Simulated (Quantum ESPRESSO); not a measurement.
# Vibrational modes of HfO₂

HfO₂, cubic, space group Fm3̄m (No. 225), a = 5.080 Å. Drawn are two of the zone-centre modes. The arrows give direction and relative size of each atom's displacement. Modes computed with PBE in Quantum ESPRESSO, at the computed lattice constants.

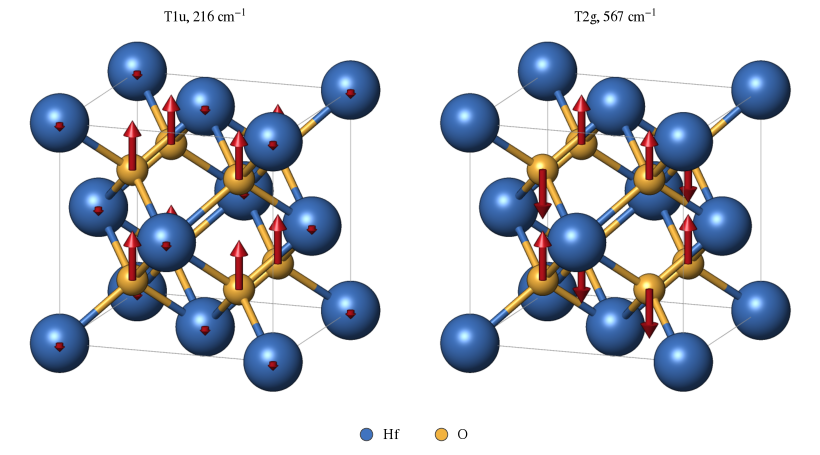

The T1u mode at 216 cm⁻¹ is threefold, so the motion can also point elsewhere; in it O has 85 % of the kinetic energy. It absorbs infrared light. The T2g mode at 567 cm⁻¹ is threefold, so the motion can also point elsewhere; in it the Hf atom stays at rest and the O atoms move. It absorbs no infrared light. For polar vibrations these are the transverse frequencies; the longitudinal partner, which the crystal's own electric field lifts, lies higher.

Pure HfO₂ takes this form only at high temperature.

Wall times in the study that this comes from, which may hold more runs than are used here (PBE, HfO2, 3 atoms, k-mesh 8×8×8, cutoff 92 Ry), on shared hosts:

| program | run | hardware | wall time |
| --- | --- | --- | --- |
| Quantum ESPRESSO's pw.x | SCF | 4 MPI ranks of Arm Neoverse V1 | 18 s |
| Quantum ESPRESSO's ph.x | phonons by linear response | 4 MPI ranks of Arm Neoverse V1 | 5 min |
| Quantum ESPRESSO's dynmat.x | zone-centre modes, IR and Raman | 1 thread of Arm Neoverse V1 | 0.45 s |

Each time is that of one step. Some steps read the files of earlier runs, which need not all be listed here.

[This study's Quantum ESPRESSO runs used version 7.5.]
